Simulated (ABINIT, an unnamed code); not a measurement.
# MgS (F-43m): elastic constants by linear response, part 2 of 3

Wanted: the second derivatives of the energy of MgS (F-43m) by strain, field and displacement.

ABINIT 10.8.3; DFT LDA, scalar-relativistic, plane waves, PseudoDojo norm-conserving pseudopotentials.

So far. Step 3 (Relaxation): The volume changes by -3.7 % in this run and stands -3.7 % from the first cell. The relaxed cell has a = 5.596 Å (conventional setting).

## (6) Zone-centre response

The derivative of the wavefunctions by k comes first, since the response to a field is built on it; then the field and the displacements that symmetry doesn't supply are solved at q = 0. Strain perturbations add the elastic and piezoelectric tensors.

It reads the wavefunctions written in step 4.

File dfpt_gamma.abi:

```
ndtset 2

# common to the responses
getwfk_filepath "gso_WFK"
kptopt 2
nqpt 1
qpt 0.0 0.0 0.0
asr 0
chneut 0

# d/dk
rfelfd1 2
rfdir1 1 1 1
iscf1 -3
tolwfr1 1.0d-20

# displacements, field, strain
rfphon2 1
rfatpol2 1 2
rfdir2 1 1 1
rfelfd2 3
getddk2 1
rfstrs2 3
tolvrs2 1.0d-10
prtwf2 0

# basis, mesh and filling
ecut 47.0
ecutsm 3.0
ngkpt 8 8 8
nshiftk 1
shiftk 0.0 0.0 0.0
istwfk *1
occopt 1
nband 8
nstep 100
diemac 9.0
prtebands 0
prtgsr 0

# cell and atoms
acell 3*1.0 Angstrom
rprim 
    -2.798193237 0.0 2.798193237
    0.0 2.798193237 2.798193237
    -2.798193237 2.798193237 0.0
ntypat 2
znucl 12 16
natom 2
typat 1 2
xred 
    0.0 0.0 0.0
    0.75 0.75 0.75
pp_dirpath "./pseudo"
pseudos "Mg.upf, S.upf"
```

Started as:

```bash
$ OMP_NUM_THREADS=1 mpirun -n 4 abinit dfpt_gamma.abi > dfpt_gamma.log
```

Numbers of over 12 decimals in the logs are rounded to 6 here.

dfpt_gamma.abo, the main output file:

```text
[banners, grids, parts of the stress and lines that vanish by symmetry left out]
- input  file    -> dfpt_gamma.abi
- output file    -> dfpt_gamma.abo
- root for input  files -> dfpt_gammai
[...]
DATASET    1 : space group F-4 3 m (#216); Bravais cF (face-center cubic)
[...]
nfft =      110592          nkpt =         260
[...]
DATASET    2 : space group F-4 3 m (#216); Bravais cF (face-center cubic)
[...]
nfft =      110592          nkpt =         260
[...]
== DATASET  1 ==================================================================
[...]
cutoff_energies: {ecut:  47.0, pawecutdg:  -1.0, }
[...]
- 16.00000   6.00000  180309                  znucl, zion, pspdat
[...]
Perturbation : derivative vs k along direction   1
[...]
-ETOT  1  -18.885564545243     -1.889E+01 1.571E-01 0.000E+00
 ETOT  2  -18.901678444704     -1.611E-02 8.088E-04 0.000E+00
 ETOT  3  -18.901717909731     -3.947E-05 6.375E-06 0.000E+00
 ETOT  4  -18.901718057031     -1.473E-07 4.941E-08 0.000E+00
 ETOT  5  -18.901718057717     -6.862E-10 9.067E-10 0.000E+00
[...]
At SCF step   11   max residual=  9.96E-21 < tolwfr=  1.00E-20 =>converged.
[...]
Perturbation : derivative vs k along direction   2
[...]
-ETOT  1  -18.885601437795     -1.889E+01 1.668E-01 0.000E+00
[...]
At SCF step   11   max residual=  9.96E-21 < tolwfr=  1.00E-20 =>converged.
[...]
Perturbation : derivative vs k along direction   3
[...]
-ETOT  1  -18.885564543664     -1.889E+01 1.571E-01 0.000E+00
[...]
At SCF step   11   max residual=  9.96E-21 < tolwfr=  1.00E-20 =>converged.
[...]
1        1       1.1997834952   -0.0000000000
     1        2      -0.5998917476   -0.0000000000
     1        3      -0.5998917476    0.0000000000
     2        1      -0.5998917476   -0.0000000000
     2        2       1.1997834952    0.0000000000
     2        3       0.5998917476    0.0000000000
     3        1      -0.5998917476    0.0000000000
     3        2       0.5998917476    0.0000000000
     3        3       1.1997834952   -0.0000000000
[...]
== DATASET  2 ==================================================================
[...]
cutoff_energies: {ecut:  47.0, pawecutdg:  -1.0, }
[...]
Perturbation : displacement of atom   1   along direction   1
[...]
-ETOT  1   5.289669     -1.485E+04 1.900E+01 3.471E+02
[...]
At SCF step   10       vres2   =  7.37E-12 < tolvrs=  1.00E-10 =>converged.
[...]
Perturbation : displacement of atom   2   along direction   1
[...]
-ETOT  1   4.254625     -3.945E+02 1.602E+00 4.135E+03
[...]
At SCF step   10       vres2   =  6.92E-11 < tolvrs=  1.00E-10 =>converged.
[...]
Perturbation : homogeneous electric field along direction   1
[...]
-ETOT  1  -69.881858910714     -6.988E+01 2.993E+00 6.365E+04
[...]
At SCF step   11       vres2   =  9.12E-12 < tolvrs=  1.00E-10 =>converged.
[...]
-ETOT  1   7.304807     -7.661E+01 1.657E+01 2.196E+04
[...]
At SCF step   10       vres2   =  3.68E-11 < tolvrs=  1.00E-10 =>converged.
[...]
-ETOT  1   7.305062     -7.661E+01 1.657E+01 2.196E+04
[...]
-ETOT  1   7.304550     -7.661E+01 1.657E+01 2.196E+04
[...]
-ETOT  1   1.761696     -4.627E+01 2.478E+00 8.076E+03
[...]
-ETOT  1   1.761588     -4.627E+01 2.478E+00 8.075E+03
[...]
At SCF step   10       vres2   =  7.59E-12 < tolvrs=  1.00E-10 =>converged.
[...]
-ETOT  1   1.761486     -4.627E+01 2.478E+00 8.075E+03
[...]
ETOT  9  0.562253     -6.253E-12 4.208E-14 9.961E-10
 ETOT 10  0.562253     -2.274E-13 6.726E-16 7.711E-12
 At SCF step   10       vres2   =  7.71E-12 < tolvrs=  1.00E-10 =>converged.
[...]
Dielectric tensor, in cartesian coordinates,
[...]
1    4   1    4         4.2128913825        -0.0000000000
   1    4   2    4        -0.0000000000        -0.0000000000
   1    4   3    4         0.0000000000        -0.0000000000
   2    4   1    4         0.0000000000        -0.0000000000
   2    4   2    4         4.2128913825        -0.0000000000
   2    4   3    4        -0.0000000000        -0.0000000000
   3    4   1    4         0.0000000000        -0.0000000000
   3    4   2    4        -0.0000000000        -0.0000000000
   3    4   3    4         4.2128913825        -0.0000000000
  Effective charges, in cartesian coordinates,
[...]
1    1   1    4         1.8739813121         0.0000000000
   2    1   1    4         0.0000000000         0.0000000000
   3    1   1    4        -0.0000000000         0.0000000000
   1    2   1    4        -1.8764223477         0.0000000000
   2    2   1    4         0.0000000000         0.0000000000
[...]
Effective charges, in cartesian coordinates,
[...]
Rigid-atom elastic tensor , in cartesian coordinates,
[...]
Rigid-atom proper piezoelectric tensor, in cartesian coordinates,
[...]
2    4   2    6        -0.0074488117         0.0000000000
   2    4   3    6        -0.0000000000         0.0000000000
   3    4   1    5        -0.0000000000         0.0000000000
   3    4   2    5        -0.0000000000         0.0000000000
   3    4   3    5         0.0000000000         0.0000000000
   3    4   1    6         0.0000000000         0.0000000000
   3    4   2    6         0.0000000000         0.0000000000
   3    4   3    6        -0.0074488117         0.0000000000
  Phonon wavevector (reduced coordinates) :  0.00000  0.00000  0.00000
 Phonon energies in Hartree :
[...]
Phonon frequencies in cm-1    :
-  2.901512E+00  2.901512E+00  2.901512E+00  3.432974E+02  3.432974E+02
-  3.432974E+02
  Phonon at Gamma, with non-analyticity in the
[...]
Phonon energies in Hartree :
[...]
Phonon frequencies in cm-1    :
-  2.901512E+00  2.901512E+00  2.905415E+00  3.432974E+02  3.432974E+02
-  4.308535E+02
  Phonon at Gamma, with non-analyticity in the
[...]
Phonon energies in Hartree :
[...]
Phonon frequencies in cm-1    :
-  2.901512E+00  2.901512E+00  2.905415E+00  3.432974E+02  3.432974E+02
-  4.308535E+02
  Phonon at Gamma, with non-analyticity in the
[...]
Phonon energies in Hartree :
[...]
Phonon frequencies in cm-1    :
-  2.901512E+00  2.901512E+00  2.905415E+00  3.432974E+02  3.432974E+02
-  4.308535E+02
[...]
fcart2     0.0000000000E+00  0.0000000000E+00  0.0000000000E+00
           strten2     0.0000000000E+00  0.0000000000E+00  0.0000000000E+00
================================================================================
```

Read from the output:

```yaml
miss_of_the_charge_sum_rule: 0.002441 e
largest_acoustic_frequency_at_the_zone_centre_before_the_sum_rule: 2.9 cm⁻¹
highest_optical_zone_centre_mode_no_lo_to_term: 343.3 cm⁻¹
lowest_optical_zone_centre_mode: 343.3 cm⁻¹
mean_high_frequency_dielectric_constant: 4.213
largest_born_charge_in_size_third_of_the_trace: 1.876 e
```

Born charge (rows field, columns displacement), before the sum rule (e), principal values of the symmetric part by kind of site:

| atom | atoms with these values | low | middle | high | mean |
| --- | --- | --- | --- | --- | --- |
| Mg1 | 1 | 1.87 | 1.87 | 1.87 | 1.87 |
| S2 | 1 | -1.88 | -1.88 | -1.88 | -1.88 |

In full for Mg1:

```
1.87 0.00 0.00
0.00 1.87 0.00
0.00 0.00 1.87
```

High-frequency dielectric tensor:

```
4.21 0.00 0.00
0.00 4.21 0.00
0.00 0.00 4.21
```

The acoustic modes at Γ come out as far as 2.9 cm⁻¹ from zero, where they should vanish, a small numerical error; the Born charges miss their sum rule by 0.0024 e, which is good.

## (7) Modes with the sum rule

anaddb reads the merged derivatives, imposes the acoustic sum rule and charge neutrality, and adds the LO-TO term along chosen directions. Relaxed-ion constants follow from the clamped ones, the internal strain and the force constants.

File anaddb.abi:

```
ddb_filepath "gamma_DDB"
output_file "anaddb.abo"
outdata_prefix "anaddb"
asr 1
chneut 1
enunit 2
eivec 1
nph1l 1
qph1l 0.0 0.0 0.0 1.0
dieflag 3
nph2l 3
qph2l 
    1.0 0.0 0.0 0.0
    0.0 0.0 1.0 0.0
    1.0 1.0 1.0 0.0
elaflag 3
instrflag 1
piezoflag 3
```

File mrgddb.in:

```
gamma_DDB
merged
2
dfpt_gammao_DS2_DDB
gso_DDB
```

Started as:

```bash
$ mrgddb < mrgddb.in > mrgddb.log
$ OMP_NUM_THREADS=1 anaddb anaddb.abi > anaddb.log
```

anaddb.abo, the main output file:

```text
[banners, grids, parts of the stress and lines that vanish by symmetry left out]
-outvars_anaddb: echo values of input variables ----------------------

 Flags :
[...]
Dielectric Tensor and Effective Charges
[...]
Effective charge tensors after
[...]
Phonon wavevector (reduced coordinates) :  0.00000  0.00000  0.00000
 Phonon energies in Hartree :
[...]
Phonon energies in meV     :
-  0.000000E+00  0.000000E+00  0.000000E+00  4.256146E+01  4.256146E+01
-  4.256146E+01
 Phonon frequencies in cm-1    :
-  0.000000E+00  0.000000E+00  0.000000E+00  3.432813E+02  3.432813E+02
-  3.432813E+02
 Phonon frequencies in Thz     :
-  0.000000E+00  0.000000E+00  0.000000E+00  1.029131E+01  1.029131E+01
-  1.029131E+01
 Phonon energies in Kelvin  :
-  0.000000E+00  0.000000E+00  0.000000E+00  4.939052E+02  4.939052E+02
-  4.939052E+02
[...]
-  1  0.00000000E+00  0.00000000E+00 -3.11955069E-03
-     0.00000000E+00  0.00000000E+00  0.00000000E+00
-  2  0.00000000E+00  0.00000000E+00 -3.11955109E-03
-     0.00000000E+00  0.00000000E+00  0.00000000E+00
[...]
-  1  0.00000000E+00  3.11955069E-03  0.00000000E+00
-     0.00000000E+00  0.00000000E+00  0.00000000E+00
-  2  0.00000000E+00  3.11955109E-03  0.00000000E+00
-     0.00000000E+00  0.00000000E+00  0.00000000E+00
[...]
-  1  3.11955070E-03  0.00000000E+00  0.00000000E+00
-     0.00000000E+00  0.00000000E+00  0.00000000E+00
-  2  3.11955110E-03  0.00000000E+00  0.00000000E+00
-     0.00000000E+00  0.00000000E+00  0.00000000E+00
[...]
-  1  1.39226789E-07 -1.01600612E-07 -3.58316399E-03
-     0.00000000E+00  0.00000000E+00  0.00000000E+00
-  2 -1.05529429E-07  0.00000000E+00  2.71592308E-03
-     0.00000000E+00  0.00000000E+00  0.00000000E+00
[...]
-  1  4.28959421E-07  3.58316396E-03 -1.01583944E-07
-     0.00000000E+00  0.00000000E+00  0.00000000E+00
-  2 -3.25137448E-07 -2.71592306E-03  0.00000000E+00
-     0.00000000E+00  0.00000000E+00  0.00000000E+00
[...]
-  1  3.58316396E-03 -4.28955473E-07  1.39238952E-07
-     0.00000000E+00  0.00000000E+00  0.00000000E+00
-  2 -2.71592306E-03  3.25134456E-07 -1.05538648E-07
-     0.00000000E+00  0.00000000E+00  0.00000000E+00
[...]
-     1          0.000000    -0.000000     0.000000     0.000000
-     2         -0.000000    -0.000000    -0.000000     0.000000
-     3         -0.000000     0.000000    -0.000000     0.000000
-     4          0.000102    -0.000074    -2.627154     2.627154
-     5          0.000315     2.627154    -0.000074     2.627154
-     6          2.627154    -0.000315     0.000102     2.627154
[...]
-   1     Real    0.0000E+00  0.0000E+00  0.0000E+00  0.0000E+00  0.0000E+00  0.0000E+00  0.0000E+00
[...]
-   2     Real    0.0000E+00  0.0000E+00  0.0000E+00  0.0000E+00  0.0000E+00  0.0000E+00  0.0000E+00
[...]
-   3     Real    0.0000E+00  0.0000E+00  0.0000E+00  0.0000E+00  0.0000E+00  0.0000E+00  0.0000E+00
[...]
-   4     Real    2.1065E-13  1.1218E-13  1.3952E-04 -1.5372E-13 -5.4213E-09  3.9562E-09  1.3952E-04
[...]
-   5     Real    1.9996E-12  1.3952E-04  1.1214E-13  1.6703E-08 -4.7354E-13 -3.9556E-09  1.3952E-04
[...]
-   6     Real    1.3952E-04  1.9996E-12  2.1069E-13 -1.6703E-08  5.4218E-09 -6.4907E-13  1.3952E-04
[...]
Phonon at Gamma, with non-analyticity in the
[...]
Phonon energies in Hartree :
[...]
Phonon energies in meV     :
-  0.000000E+00  0.000000E+00  0.000000E+00  4.256146E+01  4.256146E+01
-  5.341918E+01
 Phonon frequencies in cm-1    :
-  0.000000E+00  0.000000E+00  0.000000E+00  3.432813E+02  3.432813E+02
-  4.308548E+02
 Phonon frequencies in Thz     :
-  0.000000E+00  0.000000E+00  0.000000E+00  1.029131E+01  1.029131E+01
-  1.291670E+01
 Phonon energies in Kelvin  :
-  0.000000E+00  0.000000E+00  0.000000E+00  4.939052E+02  4.939052E+02
-  6.199039E+02
[...]
-  1  0.00000000E+00  0.00000000E+00 -3.11955069E-03
-     0.00000000E+00  0.00000000E+00  0.00000000E+00
-  2  0.00000000E+00  0.00000000E+00 -3.11955109E-03
-     0.00000000E+00  0.00000000E+00  0.00000000E+00
[...]
Phonon at Gamma, with non-analyticity in the
[...]
Phonon energies in Hartree :
[...]
Phonon energies in meV     :
-  0.000000E+00  0.000000E+00  0.000000E+00  4.256146E+01  4.256146E+01
-  5.341918E+01
 Phonon frequencies in cm-1    :
-  0.000000E+00  0.000000E+00  0.000000E+00  3.432813E+02  3.432813E+02
-  4.308548E+02
 Phonon frequencies in Thz     :
-  0.000000E+00  0.000000E+00  0.000000E+00  1.029131E+01  1.029131E+01
-  1.291670E+01
 Phonon energies in Kelvin  :
-  0.000000E+00  0.000000E+00  0.000000E+00  4.939052E+02  4.939052E+02
-  6.199039E+02
[...]
Phonon at Gamma, with non-analyticity in the
[...]
Phonon energies in Hartree :
[...]
Phonon energies in meV     :
-  0.000000E+00  0.000000E+00  0.000000E+00  4.256146E+01  4.256146E+01
-  5.341918E+01
 Phonon frequencies in cm-1    :
-  0.000000E+00  0.000000E+00  0.000000E+00  3.432813E+02  3.432813E+02
-  4.308548E+02
 Phonon frequencies in Thz     :
-  0.000000E+00  0.000000E+00  0.000000E+00  1.029131E+01  1.029131E+01
-  1.291670E+01
 Phonon energies in Kelvin  :
-  0.000000E+00  0.000000E+00  0.000000E+00  4.939052E+02  4.939052E+02
-  6.199039E+02
[...]
-  1  6.89582879E-07 -3.11954986E-03 -2.22188898E-06
-     0.00000000E+00  0.00000000E+00  0.00000000E+00
-  2  6.89631521E-07 -3.11955021E-03 -2.22184071E-06
-     0.00000000E+00  0.00000000E+00  0.00000000E+00
[...]
-  1  3.11955060E-03  6.89265651E-07  5.23208042E-07
-     0.00000000E+00  0.00000000E+00  0.00000000E+00
-  2  3.11955096E-03  6.89217191E-07  5.23159560E-07
-     0.00000000E+00  0.00000000E+00  0.00000000E+00
[...]
-  1  5.30033296E-04  2.22673587E-03 -2.75676917E-03
-     0.00000000E+00  0.00000000E+00  0.00000000E+00
-  2 -4.01748194E-04 -1.68779419E-03  2.08954238E-03
-     0.00000000E+00  0.00000000E+00  0.00000000E+00
[...]
-  1  2.87722798E-03 -1.89763629E-03 -9.79591689E-04
-     0.00000000E+00  0.00000000E+00  0.00000000E+00
-  2 -2.18084629E-03  1.43834729E-03  7.42499001E-04
-     0.00000000E+00  0.00000000E+00  0.00000000E+00
[...]
Direction                     Dielectric constant
[...]
Elastic Tensor (clamped ion) (unit:10^2GP):
[...]
Elastic Tensor (relaxed ion) (unit:10^2GP):
[...]
Calculation of the tensor related to piezoelectric effetc
[...]
Proper piezoelectric constants (clamped ion) (unit:c/m^2)
[...]
Increase cutoff energy or k-points sampling.
[...]
Proper piezoelectric constants (relaxed ion) (unit:c/m^2)
[...]
-0.00000000      0.33684850      0.00000000
      0.00000000      0.00000000      0.33684850
-
```

Numbers from this step:

- mean static dielectric constant: 6.636
- highest mode moved by the LO-TO term: 430.9 cm⁻¹

No LO-TO term; unit eigenvectors of the mass-weighted matrix, from anaddb's displacements. The modes at Γ (shares of kinetic energy by element, %):

| mode | frequency (cm⁻¹) | symmetry | Mg % | S % |
| --- | --- | --- | --- | --- |
| 1 | 0.0 | acoustic | 43 | 57 |
| 2 | 0.0 | acoustic | 43 | 57 |
| 3 | 0.0 | acoustic | 43 | 57 |
| 4 | 343.3 | T2 | 57 | 43 |
| 5 | 343.3 | T2 | 57 | 43 |
| 6 | 343.3 | T2 | 57 | 43 |

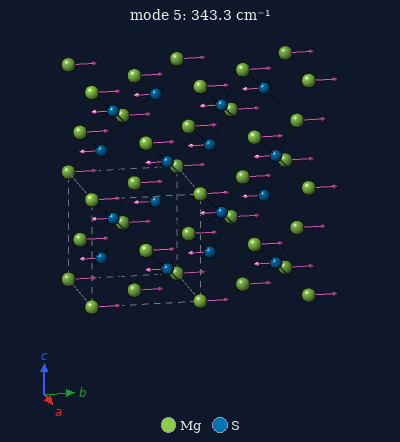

Displacement patterns of mode 5 at Γ; arrows are exaggerated. Bonds to atoms that aren't drawn are left out. 1×2×2 conventional cells are drawn. Some periodic images of atoms are drawn too.

Trace of the oscillator strength, degenerate modes summed. Lines of the infrared spectrum (strongest = 100):

| position (cm⁻¹) | lines merged | IR intensity, relative |
| --- | --- | --- |
| 343 | 3 | 100 |

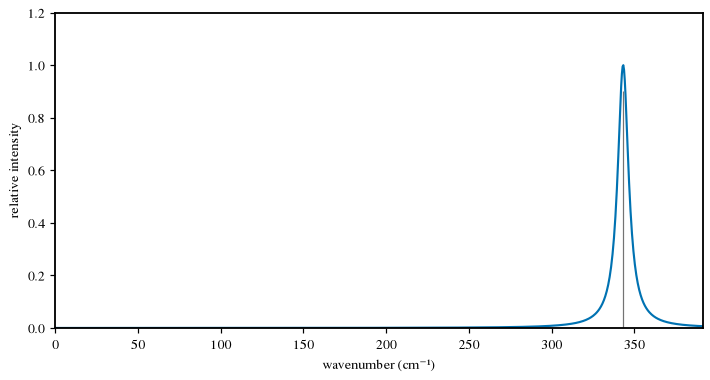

The infrared spectrum, broadened with Lorentzians of width 8 cm⁻¹; bars mark the lines.

Static dielectric tensor (ions relaxed, fixed cell):

```
6.64 0.00 0.00
0.00 6.64 0.00
0.00 0.00 6.64
```

C, clamped ions (GPa):

```
74.59 54.77 54.77  0.00  0.00  0.00
54.77 74.59 54.77  0.00  0.00  0.00
54.77 54.77 74.59  0.00  0.00  0.00
 0.00  0.00  0.00 55.94  0.00  0.00
 0.00  0.00  0.00  0.00 55.94  0.00
 0.00  0.00  0.00  0.00  0.00 55.94
```

C, relaxed ions (GPa):

```
74.59 54.77 54.77  0.00  0.00  0.00
54.77 74.59 54.77  0.00  0.00  0.00
54.77 54.77 74.59  0.00  0.00  0.00
 0.00  0.00  0.00 28.81  0.00  0.00
 0.00  0.00  0.00  0.00 28.81  0.00
 0.00  0.00  0.00  0.00  0.00 28.81
```

Piezoelectric e, clamped ions (C/m²). Tensor:

| field along | xx | yy | zz | yz | xz | xy |
| --- | --- | --- | --- | --- | --- | --- |
| x | 0 | 0 | 0 | -0.4262 | 0 | 0 |
| y | 0 | 0 | 0 | 0 | -0.4262 | 0 |
| z | 0 | 0 | 0 | 0 | 0 | -0.4262 |

Piezoelectric e, relaxed ions (C/m²). Tensor:

| field along | xx | yy | zz | yz | xz | xy |
| --- | --- | --- | --- | --- | --- | --- |
| x | 0 | 0 | 0 | 0.3368 | 0 | 0 |
| y | 0 | 0 | 0 | 0 | 0.3368 | 0 |
| z | 0 | 0 | 0 | 0 | 0 | 0.3368 |

The rule moves no optical mode by more than 0.1 cm⁻¹.

(Continued in part 3 of 3.)

[Host names and launcher messages were left out of these logs when they were recorded.]

[Logs are printed without paths, hosts, clocks, repeated set-up lines and the standing remarks that a program may print on its own settings, such as how far it seeks lower states.]

[Hosts, paths, dates, database ids (printed as entryN), source tags and the programs' standing remarks are cut or masked in the printed files.]
